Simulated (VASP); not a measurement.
# TiAu: convergence with the PAW data sets and precision settings, part 2 of 3

Aim: find what the PAW data sets and precision settings change for TiAu, and what they cost. The atoms are off their equilibrium sites, so that forces can be compared too. The series runs use PBEsol. The atoms of the start are displaced at random from the sites of a Pmma cell.

VASP 6.6.1, plane waves and PAW; the level of theory is named at each step.

Still holding for the runs below: The k-mesh is coarse for a metal.

So far. Step 5 (PAW data sets: materialsproject 64: Ti pv Au): With 42 valence electrons the pressure is -6.01 GPa, +0.71 GPa from the first of the series, after 14 cycles in 12 s. Step 6 (PAW data sets: GW 64: Ti sv GW Au sv GW): With 62 valence electrons the pressure is -7.17 GPa, -0.45 GPa from the first of the series, after 20 cycles in 40 s.

### 7. The PAW data sets series as a table

This step: convergence of PBEsol results with the datasets; plane waves and PAW (VASP 6.6.1).

This step runs nothing: it gathers the runs above.

Differences are taken from the run with recommended 64: Ti_sv Au. Results of the series, by row:

| setting | status | pressure (GPa) | largest force difference (meV/Å) | SCF cycles | wall time (s) |
| --- | --- | --- | --- | --- | --- |
| minimal 64: Ti Au, 400 eV | converged | -6.725 | 34.65 | 14 | 9.8 |
| recommended 64: Ti_sv Au, 400 eV | converged | -6.249 | 0 | 16 | 15 |
| recommended 54: Ti_sv Au, 400 eV | converged | -6.249 | 0 | 16 | 15 |
| materialsproject 64: Ti_pv Au, 400 eV | converged | -6.012 | 2.402 | 14 | 12.2 |
| gw 64: Ti_sv_GW Au_sv_GW, 500 eV | converged | -7.174 | 7.546 | 20 | 40 |

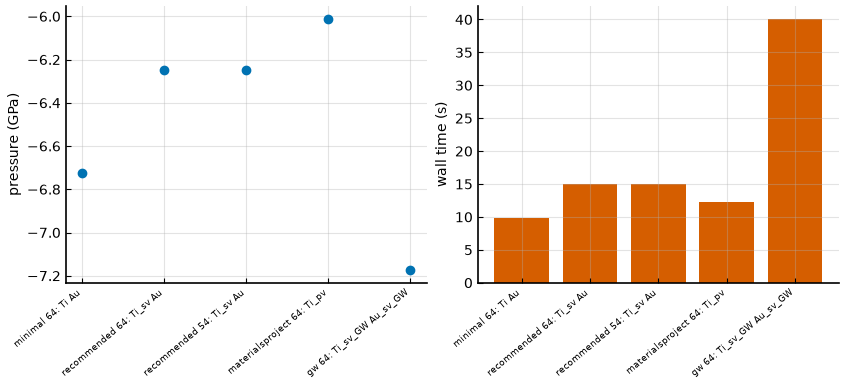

The pressure and the wall time by setting.

### 8. Precision settings: PREC = Low

This step: PBEsol; plane waves and PAW (Ti_sv, Au) (VASP 6.6.1).

PREC sets the FFT grids, and LREAL, ADDGRID and LASPH trade speed for accuracy.

The input, INCAR:

```
SYSTEM = TiAu
PREC = Low
ENCUT = 400
EDIFF = 1E-06
NELM = 100
ISMEAR = -1
SIGMA = 0.05
LREAL = .FALSE.
ALGO = Normal
GGA = PS
NBANDS = 29
LASPH = .TRUE.
LORBIT = 11
LWAVE = .FALSE.
LCHARG = .FALSE.
KPAR = 4
ISIF = 2
```

The input, POSCAR:

```
TiAu
1.0
    4.6150713700      0.0000000000      0.0000000000
    0.0000000000      2.9551944000      0.0000000000
    0.0000000000      0.0000000000      4.9475130000
Ti Au
2 2
Direct
    0.2624400000      0.0076010000      0.8257780000
    0.7517470000      0.0022670000      0.1817300000
    0.2436210000      0.4840530000      0.3302620000
    0.7541260000      0.4872420000      0.6842590000
```

The input, KPOINTS:

```
Automatic mesh
0
Gamma
5 8 5
0 0 0
```

The projector-augmented-wave data sets are Ti_sv and Au (PBE family, release 64).

Command:

```sh
$ mpirun -np 4 vasp_std
```

Log:

```text
[... set-up lines as in an earlier step ...]
 entering main loop
       N       E                     dE             d eps       ncg     rms          rms(c)
DAV:   1     0.466779576218E+03    0.46678E+03   -0.19960E+04  5866   0.154E+03
DAV:   2     0.208400497773E+02   -0.44594E+03   -0.42887E+03  6088   0.460E+02
DAV:   3    -0.268412011103E+02   -0.47681E+02   -0.46324E+02  9743   0.132E+02
DAV:   4    -0.299506999621E+02   -0.31095E+01   -0.30637E+01  7703   0.305E+01
DAV:   5    -0.301221343425E+02   -0.17143E+00   -0.17135E+00  8289   0.593E+00    0.166E+01
DAV:   6    -0.263426058098E+02    0.37795E+01   -0.13349E+01  7064   0.290E+01    0.541E+00
DAV:   7    -0.261938274091E+02    0.14878E+00   -0.15002E+00  7690   0.784E+00    0.436E+00
DAV:   8    -0.261716423878E+02    0.22185E-01   -0.33536E-01  8239   0.502E+00    0.269E+00
DAV:   9    -0.262055498548E+02   -0.33907E-01   -0.43151E-01  8527   0.510E+00    0.271E+00
DAV:  10    -0.261448135017E+02    0.60736E-01   -0.22788E-01  7831   0.375E+00    0.354E-01
DAV:  11    -0.261425339401E+02    0.22796E-02   -0.12954E-02  7996   0.898E-01    0.743E-02
DAV:  12    -0.261425429456E+02   -0.90056E-05   -0.11742E-03  9019   0.245E-01    0.540E-02
DAV:  13    -0.261425662234E+02   -0.23278E-04   -0.11636E-04  8017   0.784E-02    0.228E-02
DAV:  14    -0.261425640247E+02    0.21988E-05   -0.98506E-06  8078   0.228E-02    0.133E-02
DAV:  15    -0.261425650192E+02   -0.99453E-06   -0.40331E-06  6508   0.158E-02
   1 F= -.26142565E+02 E0= -.26115144E+02  d E =-.548415E-01
```

The job ended after 8.2 s (4 MPI ranks of Intel Xeon 6975P-C (Granite Rapids), shared host; peak memory 0.75 GiB).

OUTCAR, selected parts (step 8):

```text
   NELECT =      46.0000    total number of electrons

 E-fermi :   9.3030

 k-point     1 :       0.0000    0.0000    0.0000
  band No.  band energies     occupation
    ...
     20       6.4647      2.00000
     21       8.0358      2.00000
     22       8.9447      1.99846
     23       9.0889      1.97277
     24       9.3375      0.66802
     25       9.3735      0.39233
     26      11.0092      0.00000
     27      11.2406      0.00000
     28      11.3460      0.00000
     29      11.6209      0.00000

  Total       -1.9402262     -3.7112447     -2.1309207      0.0426147     -0.0786011     -0.0936604
  in kB      -46.0692914    -88.1208663    -50.5971965      1.0118562     -1.8663265     -2.2238996
  external PRESSURE =     -61.5957847 kB  Pullay stress =       0.0000000 kB

 POSITION                                       TOTAL-FORCE (eV/Angst)
 -----------------------------------------------------------------------------------
      1.21118      0.02246      4.08555        -0.212538     -0.197552     -0.287349
      3.46937      0.00670      0.89911        -0.092068     -0.162274      0.450163
      1.12433      1.43047      1.63398         0.260447      0.193324     -0.160654
      3.48035      1.43989      3.38538         0.044160      0.166502     -0.002160
 -----------------------------------------------------------------------------------
    total drift:                               -0.012327     -0.001794      0.012753

  FREE ENERGIE OF THE ION-ELECTRON SYSTEM (eV)
  ---------------------------------------------------
  free  energy   TOTEN  =       -26.1425650192 eV

  energy  without entropy=      -26.0877235407  energy(sigma->0) =      -26.11514428

[... 6 parts as in an earlier step ...]

[... 11 further parts left out ...]
```

Numbers from this step:

* SCF cycles: 15
* electrons: 46
* bands: 29
* free energy (TOTEN): -26.14 eV
* energy at zero smearing: -26.12 eV
* Fermi energy: 9.303 eV
* pressure: -6.160 GPa

The series starts at -6.5288 eV an atom and -6.16 GPa, after 15 cycles in 8.2 s.

### 9. Precision settings: PREC = Medium

INCAR: that of step 8 with these lines changed.

```diff
@@ -1,3 +1,3 @@
 SYSTEM = TiAu
-PREC = Low
+PREC = Medium
 ENCUT = 400
```

POSCAR is that of step 8.

KPOINTS is that of step 8.

Command:

```sh
$ mpirun -np 4 vasp_std
```

Log:

```text
[... set-up lines as in an earlier step ...]
 entering main loop
       N       E                     dE             d eps       ncg     rms          rms(c)
DAV:   1     0.466783241695E+03    0.46678E+03   -0.19959E+04  5866   0.154E+03
DAV:   2     0.208429387879E+02   -0.44594E+03   -0.42887E+03  6088   0.460E+02
DAV:   3    -0.268384016240E+02   -0.47681E+02   -0.46324E+02  9743   0.132E+02
DAV:   4    -0.299479521932E+02   -0.31096E+01   -0.30637E+01  7703   0.305E+01
[...]
DAV:  14    -0.261389903555E+02    0.23537E-05   -0.99528E-06  8081   0.232E-02    0.134E-02
DAV:  15    -0.261389913752E+02   -0.10197E-05   -0.40423E-06  6544   0.159E-02    0.249E-03
DAV:  16    -0.261389912713E+02    0.10394E-06   -0.46874E-07  4014   0.683E-03
   1 F= -.26138991E+02 E0= -.26111567E+02  d E =-.548490E-01
```

It took 8.6 s on 4 MPI ranks; peak memory 0.8 GiB; 32 s of CPU time.

Parts of OUTCAR (step 9):

```text
  Total       -1.9685196     -3.7703058     -2.1548302      0.0435570     -0.0806678     -0.0958940
  in kB      -46.7410970    -89.5232296    -51.1649095      1.0342289     -1.9153999     -2.2769353
  external PRESSURE =     -62.4764120 kB  Pullay stress =       0.0000000 kB

 POSITION                                       TOTAL-FORCE (eV/Angst)
 -----------------------------------------------------------------------------------
      1.21118      0.02246      4.08555        -0.205122     -0.191556     -0.288114
      3.46937      0.00670      0.89911        -0.092256     -0.162043      0.445643
      1.12433      1.43047      1.63398         0.255603      0.190527     -0.158080
      3.48035      1.43989      3.38538         0.041775      0.163071      0.000551
 -----------------------------------------------------------------------------------
    total drift:                               -0.000139     -0.003675      0.002398

  FREE ENERGIE OF THE ION-ELECTRON SYSTEM (eV)
  ---------------------------------------------------
  free  energy   TOTEN  =       -26.1389912713 eV

  energy  without entropy=      -26.0841422880  energy(sigma->0) =      -26.11156678

[... 2 parts as in an earlier step ...]

[... 1 further part left out ...]
[key lines of the parts left out:]
E-fermi :   9.3032
```

Against the first of the series the energy moves by +0.89 meV an atom and the pressure by -0.09 GPa, after 16 cycles in 8.6 s.

### 10. Precision settings: PREC = Normal

INCAR: that of step 9 with these lines changed.

```diff
@@ -1,3 +1,3 @@
 SYSTEM = TiAu
-PREC = Medium
+PREC = Normal
 ENCUT = 400
```

POSCAR is that of step 9.

KPOINTS is that of step 9.

Command:

```sh
$ mpirun -np 4 vasp_std
```

Log:

```text
[... set-up lines as in an earlier step ...]
 entering main loop
       N       E                     dE             d eps       ncg     rms          rms(c)
DAV:   1     0.466782838076E+03    0.46678E+03   -0.19959E+04  5866   0.154E+03
DAV:   2     0.208427946311E+02   -0.44594E+03   -0.42887E+03  6088   0.460E+02
DAV:   3    -0.268385104911E+02   -0.47681E+02   -0.46324E+02  9743   0.132E+02
DAV:   4    -0.299480438808E+02   -0.31095E+01   -0.30637E+01  7703   0.305E+01
[...]
DAV:  14    -0.261390051897E+02    0.23613E-05   -0.99944E-06  8113   0.232E-02    0.134E-02
DAV:  15    -0.261390062122E+02   -0.10225E-05   -0.40363E-06  6554   0.159E-02    0.249E-03
DAV:  16    -0.261390061073E+02    0.10495E-06   -0.46883E-07  4014   0.683E-03
   1 F= -.26139006E+02 E0= -.26111581E+02  d E =-.548502E-01
```

It took 8.8 s on 4 MPI ranks; peak memory 0.83 GiB; 33 s of CPU time.

OUTCAR, selected parts (step 10):

```text
  Total       -1.9700669     -3.7730436     -2.1507136      0.0437785     -0.0818168     -0.0955763
  in kB      -46.7778374    -89.5882360    -51.0671634      1.0394884     -1.9426807     -2.2693908
  external PRESSURE =     -62.4777456 kB  Pullay stress =       0.0000000 kB

 POSITION                                       TOTAL-FORCE (eV/Angst)
 -----------------------------------------------------------------------------------
      1.21118      0.02246      4.08555        -0.205985     -0.188151     -0.289864
      3.46937      0.00670      0.89911        -0.091544     -0.162611      0.445308
      1.12433      1.43047      1.63398         0.255261      0.188951     -0.157041
      3.48035      1.43989      3.38538         0.042268      0.161811      0.001597
 -----------------------------------------------------------------------------------
    total drift:                                0.000140      0.003263     -0.001204

  FREE ENERGIE OF THE ION-ELECTRON SYSTEM (eV)
  ---------------------------------------------------
  free  energy   TOTEN  =       -26.1390061073 eV

  energy  without entropy=      -26.0841558935  energy(sigma->0) =      -26.11158100

[... 2 parts as in an earlier step ...]

[... 1 further part left out ...]
[key lines of the parts left out:]
E-fermi :   9.3032
```

Against the first of the series the energy moves by +0.89 meV an atom and the pressure by -0.09 GPa, after 16 cycles in 8.8 s.

### 11. Precision settings: PREC = Single

INCAR: that of step 10 with these lines changed.

```diff
@@ -1,3 +1,3 @@
 SYSTEM = TiAu
-PREC = Normal
+PREC = Single
 ENCUT = 400
```

POSCAR is that of step 10.

KPOINTS is that of step 10.

Command:

```sh
$ mpirun -np 4 vasp_std
```

Log:

```text
[... set-up lines as in an earlier step ...]
 entering main loop
       N       E                     dE             d eps       ncg     rms          rms(c)
DAV:   1     0.466783874910E+03    0.46678E+03   -0.19959E+04  5866   0.154E+03
DAV:   2     0.208428992400E+02   -0.44594E+03   -0.42887E+03  6088   0.460E+02
DAV:   3    -0.268384016071E+02   -0.47681E+02   -0.46324E+02  9743   0.132E+02
DAV:   4    -0.299478790137E+02   -0.31095E+01   -0.30637E+01  7703   0.305E+01
[...]
DAV:  14    -0.261390607097E+02    0.23433E-05   -0.99470E-06  8073   0.231E-02    0.134E-02
DAV:  15    -0.261390617272E+02   -0.10175E-05   -0.40529E-06  6552   0.159E-02    0.249E-03
DAV:  16    -0.261390616248E+02    0.10240E-06   -0.46681E-07  4014   0.681E-03
   1 F= -.26139062E+02 E0= -.26111637E+02  d E =-.548502E-01
```

Run time: 15 s. Hardware: 4 MPI ranks; peak memory 0.8 GiB; 56 s of CPU time.

Parts of OUTCAR (step 11):

```text
  Total       -1.9722774     -3.7811730     -2.1550963      0.0444298     -0.0809622     -0.0955693
  in kB      -46.8303247    -89.7812634    -51.1712287      1.0549549     -1.9223889     -2.2692242
  external PRESSURE =     -62.5942723 kB  Pullay stress =       0.0000000 kB

 POSITION                                       TOTAL-FORCE (eV/Angst)
 -----------------------------------------------------------------------------------
      1.21118      0.02246      4.08555        -0.207441     -0.188164     -0.288895
      3.46937      0.00670      0.89911        -0.092682     -0.162669      0.444374
      1.12433      1.43047      1.63398         0.256988      0.188766     -0.156888
      3.48035      1.43989      3.38538         0.043135      0.162066      0.001409
 -----------------------------------------------------------------------------------
    total drift:                               -0.004336      0.002285     -0.001908

  FREE ENERGIE OF THE ION-ELECTRON SYSTEM (eV)
  ---------------------------------------------------
  free  energy   TOTEN  =       -26.1390616248 eV

  energy  without entropy=      -26.0842114217  energy(sigma->0) =      -26.11163652

[... 2 parts as in an earlier step ...]

[... 1 further part left out ...]
[key lines of the parts left out:]
E-fermi :   9.3032
```

Against the first of the series the energy moves by +0.88 meV an atom and the pressure by -0.10 GPa, after 16 cycles in 15 s.

### 12. Precision settings: PREC = Accurate

INCAR: that of step 11 with these lines changed.

```diff
@@ -1,3 +1,3 @@
 SYSTEM = TiAu
-PREC = Single
+PREC = Accurate
 ENCUT = 400
```

POSCAR is that of step 11.

KPOINTS is that of step 11.

Command:

```sh
$ mpirun -np 4 vasp_std
```

Log:

```text
[... set-up lines as in an earlier step ...]
 entering main loop
       N       E                     dE             d eps       ncg     rms          rms(c)
[... 16 cycles as in an earlier step ...]
   1 F= -.26138961E+02 E0= -.26111536E+02  d E =-.548496E-01
```

The job ended after 15 s (4 MPI ranks; peak memory 0.9 GiB; 59 s of CPU time).

From OUTCAR (step 12):

```text
[... 6 parts as in an earlier step ...]

[... 1 further part left out ...]
[key lines of the parts left out:]
E-fermi :   9.3032
```

Against the first of the series the energy moves by +0.90 meV an atom and the pressure by -0.09 GPa, after 16 cycles in 15 s.

### 13. Precision settings: LREAL = Auto

INCAR: that of step 12 with these lines changed.

```diff
@@ -7,3 +7,3 @@
 SIGMA = 0.05
-LREAL = .FALSE.
+LREAL = Auto
 ALGO = Normal
```

POSCAR is that of step 12.

KPOINTS is that of step 12.

Command:

```sh
$ mpirun -np 4 vasp_std
```

Log:

```text
[banner, memory and clock lines left out]
running    4 mpi-ranks, on    1 nodes
[...]
|                                                                             |
|               ----> ADVICE to this user running VASP <----                  |
|                                                                             |
|     You have a (more or less) 'small supercell' and for smaller cells       |
|     it is recommended to use the reciprocal-space projection scheme!        |
|     The real-space optimization is not efficient for small cells and it     |
|     is also less accurate ...                                               |
|     Therefore, set LREAL=.FALSE. in the INCAR file.                         |
|                                                                             |

 [... a notice as in an earlier step ...]

 LDA part: xc-table for (Slater+PW92), standard interpolation
 POSCAR, INCAR and KPOINTS ok, starting setup
[...]
entering main loop
       N       E                     dE             d eps       ncg     rms          rms(c)
DAV:   1     0.466780498329E+03    0.46678E+03   -0.19959E+04  5866   0.154E+03
DAV:   2     0.208410423456E+02   -0.44594E+03   -0.42887E+03  6088   0.460E+02
DAV:   3    -0.268393654178E+02   -0.47680E+02   -0.46323E+02  9743   0.132E+02
DAV:   4    -0.299487523619E+02   -0.31094E+01   -0.30636E+01  7703   0.305E+01
[...]
DAV:  14    -0.261395881720E+02    0.23568E-05   -0.99515E-06  8081   0.232E-02    0.134E-02
DAV:  15    -0.261395891927E+02   -0.10207E-05   -0.40460E-06  6552   0.159E-02    0.249E-03
DAV:  16    -0.261395890899E+02    0.10278E-06   -0.46670E-07  4014   0.682E-03
   1 F= -.26139589E+02 E0= -.26112164E+02  d E =-.548507E-01
```

The job ended after 25 s (4 MPI ranks; peak memory 0.79 GiB; 92 s of CPU time).

From OUTCAR (step 13):

```text
  Total       -1.9711536     -3.7763752     -2.1528578      0.0421997     -0.0839476     -0.0938779
  in kB      -46.8036403    -89.6673434    -51.1180776      1.0020012     -1.9932768     -2.2290643
  external PRESSURE =     -62.5296871 kB  Pullay stress =       0.0000000 kB

 POSITION                                       TOTAL-FORCE (eV/Angst)
 -----------------------------------------------------------------------------------
      1.21118      0.02246      4.08555        -0.205761     -0.189521     -0.290262
      3.46937      0.00670      0.89911        -0.092140     -0.163668      0.446068
      1.12433      1.43047      1.63398         0.256156      0.190295     -0.156599
      3.48035      1.43989      3.38538         0.041745      0.162894      0.000793
 -----------------------------------------------------------------------------------
    total drift:                                0.000318      0.003850     -0.002931

  FREE ENERGIE OF THE ION-ELECTRON SYSTEM (eV)
  ---------------------------------------------------
  free  energy   TOTEN  =       -26.1395890899 eV

  energy  without entropy=      -26.0847383431  energy(sigma->0) =      -26.11216372

[... 2 parts as in an earlier step ...]

[... 1 further part left out ...]
[key lines of the parts left out:]
E-fermi :   9.3032
```

Against PREC = Accurate, on which this run builds, the energy moves by -0.16 meV an atom while the pressure stays within 0.01 GPa, after 16 cycles in 25 s.

### 14. Precision settings: ADDGRID on

INCAR: that of step 13 with these lines changed.

```diff
@@ -7,3 +7,3 @@
 SIGMA = 0.05
-LREAL = Auto
+LREAL = .FALSE.
 ALGO = Normal
@@ -17 +17,2 @@
 ISIF = 2
+ADDGRID = .TRUE.
```

POSCAR is that of step 13.

KPOINTS is that of step 13.

Command:

```sh
$ mpirun -np 4 vasp_std
```

Log:

```text
[... set-up lines as in an earlier step ...]
 entering main loop
       N       E                     dE             d eps       ncg     rms          rms(c)
DAV:   1     0.466783103597E+03    0.46678E+03   -0.19959E+04  5866   0.154E+03
DAV:   2     0.208425820642E+02   -0.44594E+03   -0.42887E+03  6088   0.460E+02
DAV:   3    -0.268385953936E+02   -0.47681E+02   -0.46324E+02  9743   0.132E+02
DAV:   4    -0.299480274418E+02   -0.31094E+01   -0.30636E+01  7703   0.305E+01
[...]
DAV:  14    -0.261389614649E+02    0.23574E-05   -0.99541E-06  8081   0.232E-02    0.134E-02
DAV:  15    -0.261389624863E+02   -0.10214E-05   -0.40469E-06  6552   0.159E-02    0.251E-03
DAV:  16    -0.261389623816E+02    0.10473E-06   -0.46679E-07  4014   0.682E-03
   1 F= -.26138962E+02 E0= -.26111538E+02  d E =-.548496E-01
```

Run time: 21 s. Hardware: 4 MPI ranks; peak memory 1.1 GiB; 74 s of CPU time.

[end of part 2 of 3]

[Lines on the potential files, build, host, timing and source positions are cut from VASP's logs without a mark.]

[Logs are printed without paths, hosts, clocks, repeated set-up lines and the standing remarks that a program may print on its own settings, such as how far it seeks lower states.]

[Hosts, paths, dates, database ids (printed as entryN), source tags and the programs' standing remarks are cut or masked in the printed files.]

[A measured line is paired with the nearest computed mode of its activity, which favours agreement.]

[In band tables of VASP the shares of atoms and orbitals are scaled to a sum of 1 inside the atoms' spheres.]
